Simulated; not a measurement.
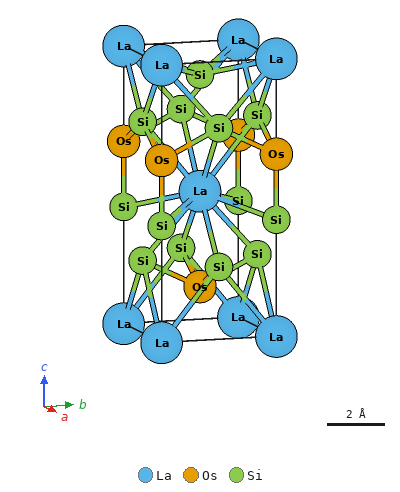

The input geometry (ball-and-stick view of the cell 2 times as large as that of the calculation, set on its symmetry axes, seen slightly off an axis). An atom can appear more than once, as a periodic image.

## Single-point calculation of LaOsSi3

- system: LaOsSi3 (I4mm, 5 atoms in the cell)
- method: DFT PBEsol, scalar-relativistic, plane waves, PAW, no spin polarisation

The structure derives from a Materials Project entry. Figures and captions count atoms from 1; the log counts them from 0 in places.

**Output**
```
Engine: dft, x86_64-unknown-linux-gnu
Pseudopotentials: kind: paw
Pseudopotential: La, paw, valence charge 11, recommended cutoff 420 eV (normal), La.paw
Pseudopotential: Os, paw, valence charge 16, recommended cutoff 420 eV (normal), Os.paw
Pseudopotential: Si, paw, valence charge 4, recommended cutoff 420 eV (normal), Si.paw
Functional definition: PBEsol
  exchange = pbesol_x
  correlation = pbesol_c
Crystal: 5 atoms, lattice volume = 92.575 Å³
Basis set: ecut = 420 eV, 1785 PW (Γ), exchange–correlation on 80×80×80 points (8 copies of the dense FFT grid, shifted against one another)
Bands: 25, of which v1, the nominal top of the filled ones, is band 20 counted from 1 (19 counted from 0)
Symmetry: 8 space group operations
Space group: I4mm (ITA 107), of the structure as read, at distance tolerance 4.5e-5 Å
k-points: 30 of 216 (time reversal used)
Non-local potential: La, projectors of the file, l = 0: 3, l = 1: 2, l = 2: 2, l = 3: 3
Non-local potential: Os, projectors of the file, l = 0: 3, l = 1: 2, l = 2: 2, l = 3: 1
Non-local potential: Si, projectors of the file, l = 0: 2, l = 1: 2, l = 2: 2
PAW form: soft (Blöchl's): semilocal exchange-correlation on the pseudo side does not see the compensation charge
PAW frozen core: La, regenerated for the run's functional, and the local potential with it (the file was generated under x = pbe(κ = 0.804, μ = 0.2195149727645171), c = pbe(β = 0.06672455060314922))
PAW frozen core: Os, regenerated for the run's functional, and the local potential with it (the file was generated under x = pbe(κ = 0.804, μ = 0.2195149727645171), c = pbe(β = 0.06672455060314922))
PAW frozen core: Si, regenerated for the run's functional, and the local potential with it (the file was generated under x = pbe(κ = 0.804, μ = 0.2195149727645171), c = pbe(β = 0.06672455060314922))
PAW one-centre angular grid: La, 590 points (default); XC on 64 Gauss nodes
PAW one-centre angular grid: Os, 590 points (default); XC on 64 Gauss nodes
PAW one-centre angular grid: Si, 110 points (default); XC on 64 Gauss nodes
Initial density: superposition of atomic densities (neutral atoms: chi_scale 0, normalization atom), corrected by the library's trained network
Initial wavefunctions: pseudopotential atomic-orbital guess
Functional: x = pbesol(κ = 0.804, μ = 0.12345679012345678), c = pbesol(β = 0.046)
SCF iter   1: F=—  HF=-19280.273317 eV  |F-HF|=—  |Δ(HF+E_count)|=         —  Δρ=4.91e-3  dr2=2.27e-2  ethr=1.77e-3  ⟨swp⟩=5.7  Hψ=3436  notcnv=0
preconditioner: auto → Kerker (q_TF=auto, 2.362 Å⁻¹)  [metal: Δε(μ)=0.054 eV  Ē_g=8.378 eV  σ=0.100 eV  W_gap=0.29  n_scr=14 (ndim 8)  ℏωp=20.8 eV  f_vac=0.000  D(μ)=1.57/eV (n_scr^D=10)]
SCF iter   2: F=—  HF=-19280.271678 eV  |F-HF|=—  |Δ(HF+E_count)|=   1.64e-3  Δρ=2.53e-3  dr2=4.29e-3  ethr=5.81e-5  ⟨swp⟩=2.3  Hψ=1370  notcnv=0  defer=1
SCF iter   3: F=—  HF=-19280.271442 eV  |F-HF|=—  |Δ(HF+E_count)|=   2.36e-4  Δρ=1.16e-3  dr2=1.22e-3  ethr=1.10e-5  ⟨swp⟩=2.2  Hψ=1060  notcnv=0  defer=1
SCF iter   4: F=—  HF=-19280.271288 eV  |F-HF|=—  |Δ(HF+E_count)|=   1.55e-4  Δρ=1.31e-4  dr2=1.44e-5  ethr=3.14e-6  ⟨swp⟩=2.0  Hψ=963  notcnv=0  defer=1
SCF iter   5: F=—  HF=-19280.271292 eV  |F-HF|=—  |Δ(HF+E_count)|=   4.63e-6  Δρ=4.16e-5  dr2=2.50e-6  ethr=3.70e-8  ⟨swp⟩=2.1  Hψ=1119  notcnv=0  defer=1
SCF iter   6: F=-19280.271292 eV  HF=-19280.271292 eV  |F-HF|=3.91e-8  |Δ(HF+E_count)|=   3.05e-7  Δρ=8.54e-6  dr2=8.86e-8  ethr=2.56e-10  ⟨swp⟩=8.4  Hψ=3878  notcnv=0
SCF 1 converged in 6 iterations: F = -19280.271292 eV  dr2 = 8.86e-8
  greatest PAW one-centre occupation: 1.000 electrons in one spin orbital (limit 2), on the Os atom at site 1 (counted from 0), in its partial waves of l = 0
```

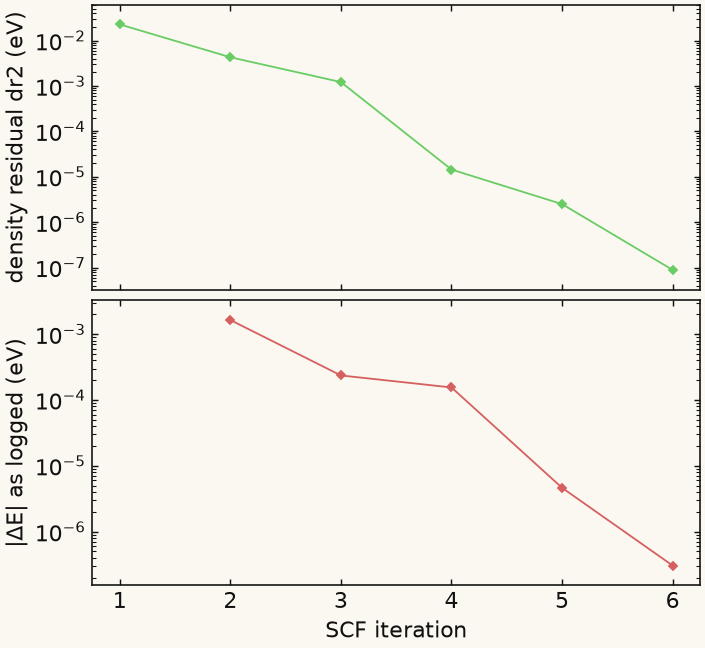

Convergence of the self-consistent field: density residual dr2 and size of the energy change against the SCF iteration. The residual falls at every step.

```
SCF converged after 6 iterations
Free energy (F): -19280.271292 eV
Harris-Foulkes:  -19280.271292 eV  (|F-HF|=3.91e-8)
Internal energy: -19280.263481 eV  (E = F + TS)
E sigma→0 (E₀):  -19280.267387 eV
Entropy (-TS):   -0.007811 eV (-1.562 meV/atom)
Fermi energy:    12.622722 eV
--- Per-component energies (eV) ---
  E_band       = -197.242219
  E_kinetic    = 879.925095
  E_local      = -2105.166443  (includes V_loc(G=0)·N_el)
  E_nonlocal   = 175.195770
  E_hartree    = 856.684151
  E_xc         = -570.760127
  E_vxc        = -575.575027  (∫ρ·V_xc dr)
  E_paw        = -15705.473905  (= ΣΔE_a)
  E_vpaw       = -284.999028  (= ΣTr[D̂ρ^β])
  E_aug_tail   = -0.000029  (compensation charges beyond the density's cutoff)
  E_ewald      = -2811.180118
  E_core_change = 0.512124  (= ΣΔE_core)
  E_smearing   = -0.007811  (= −TS)
  E_closure    = -0.000000  (closes the sum)
  Σ components = -19280.271292   (vs F -19280.271292, Δ=0.00e0)
--- Forces (eV/Å), atoms counted from 1 ---
  atom   1  La    -0.00000000     0.00000000    -0.07392225
  atom   2  Os     0.00000000     0.00000000     0.05616713
  atom   3  Si    -0.00000000    -0.00000000     0.10203562
  atom   4  Si    -0.00000000    -0.00000000    -0.04216421
  atom   5  Si     0.00000000     0.00000000    -0.04216421
  max |Σ_I F_I| component: 4.79e-5 eV/Å
--- Stress (GPa, compression-positive) ---
       -4.017732       0.000000      -0.000000
        0.000000      -4.017732      -0.000000
       -0.000000       0.000000      -3.682801
  P = ⅓ Tr σ = -3.9061 GPa (-39.061 kbar)
--- Band table (eV; the first three rows and the last of 30) ---
  k-point 0: bands = ["-72.6375", "-32.1353", "-32.1353", "-32.1296", "-19.3880", "-3.3255", "-3.0947", "-3.0947", "1.3642", "6.2521", "6.4909", "8.1510", "8.1510", "8.8859", "9.8382", "10.6252", "10.7620", "11.9460", "11.9460", "13.0530", "13.0530", "14.3299", "15.0585", "15.1399", "15.1399"]
  k-point 1: bands = ["-72.6375", "-32.1362", "-32.1361", "-32.1294", "-19.3797", "-3.3082", "-3.2048", "-3.1659", "1.8925", "5.7689", "6.2200", "7.6302", "8.5246", "9.3715", "10.1779", "10.5663", "10.7774", "11.4412", "12.0068", "12.3913", "12.9776", "14.6061", "15.0337", "15.1390", "15.1934"]
  k-point 2: bands = ["-72.6375", "-32.1378", "-32.1378", "-32.1289", "-19.3639", "-3.3625", "-3.3037", "-3.2575", "3.0895", "4.9356", "5.7776", "7.3299", "8.7611", "9.3084", "9.4538", "10.4198", "11.2497", "11.2595", "11.4586", "11.8950", "14.5550", "14.8943", "14.9574", "15.1442", "15.2522"]
  k-point 29: bands = ["-72.6375", "-32.1353", "-32.1353", "-32.1298", "-19.3856", "-3.4919", "-3.0987", "-3.0987", "2.3719", "4.6806", "6.2034", "8.5954", "8.5954", "8.6269", "10.7330", "10.8714", "10.8714", "11.0795", "12.7693", "13.6552", "13.6552", "14.2189", "14.4577", "14.8781", "15.2840"]
```

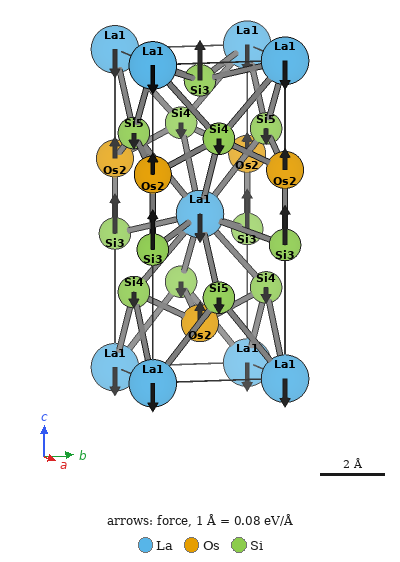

Forces on the atoms as black arrows (ball-and-stick view of the cell 2 times as large as that of the calculation, set on its symmetry axes, seen slightly off an axis; atoms are numbered from 1 in the order of the input). The largest act on Si3 (0.10 eV/Å); La1 (0.07 eV/Å); Os2 (0.06 eV/Å); Si4, Si5 (0.04 eV/Å). The geometry is not a stationary point of this energy.

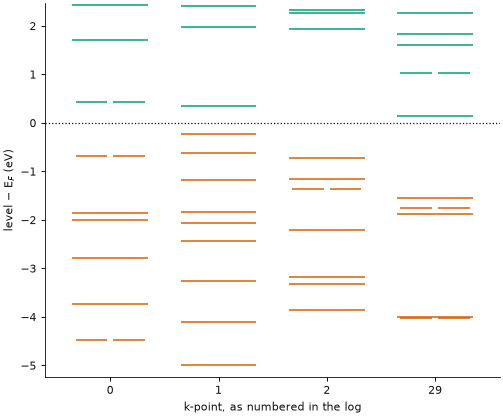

Kohn–Sham levels near the Fermi level (dotted) at the few k-points that the log prints; levels within 0.02 eV of each other stand side by side. The system is metallic on the full mesh.

This output came from the following input.

**Input**
```yaml
crystal:
  lattice:
    - [-2.15005294, 2.15005294, 5.00652394]
    - [2.15005294, -2.15005294, 5.00652394]
    - [2.15005294, 2.15005294, -5.00652394]
  atoms:
    - { symbol: La, position: [0.99856314, 0.99856314, 0.0] }
    - { symbol: Os, position: [0.65535115, 0.65535115, 0.0] }
    - { symbol: Si, position: [0.41925099, 0.41925099, 0.0] }
    - { symbol: Si, position: [0.26041686, 0.76041686, 0.5] }
    - { symbol: Si, position: [0.76041686, 0.26041686, 0.5] }
basis:
  ecutwfc: 420
kpoints:
  mp_grid: { grid: [6, 6, 6] }
hamiltonian:
  xc: pbesol
scf:
  occupations: { method: gaussian, width: 0.1 }
output:
  forces: true
  stress: true
  eigenvalues: true
```

Launched with:
```bash
dft run input.yaml --threads 8 --pin off --max-ram 14336MiB --backend cpu --events-out ev --progress --plain --runs-dir out
```

**Key numbers**

| quantity | value |
| --- | --- |
| outcome | converged |
| space group (tolerance 0.01 Å) | I4mm (107) |
| electrons treated | 39 |
| free energy | −19280.2713 eV |
| Fermi energy | 12.623 eV |
| gap on the k-point mesh | none (metallic) |
| pressure | −3.91 GPa |
| largest force (length of the vector) | 0.102 eV/Å |
| hardware | 8 threads of AMD EPYC (Zen 3), 32 GiB of memory available, shared host |
| wall time | 1 s (CPU time 6.3 s) |
| peak memory | 0.51 GiB |

Spin–orbit coupling is left out, which matters for Os.
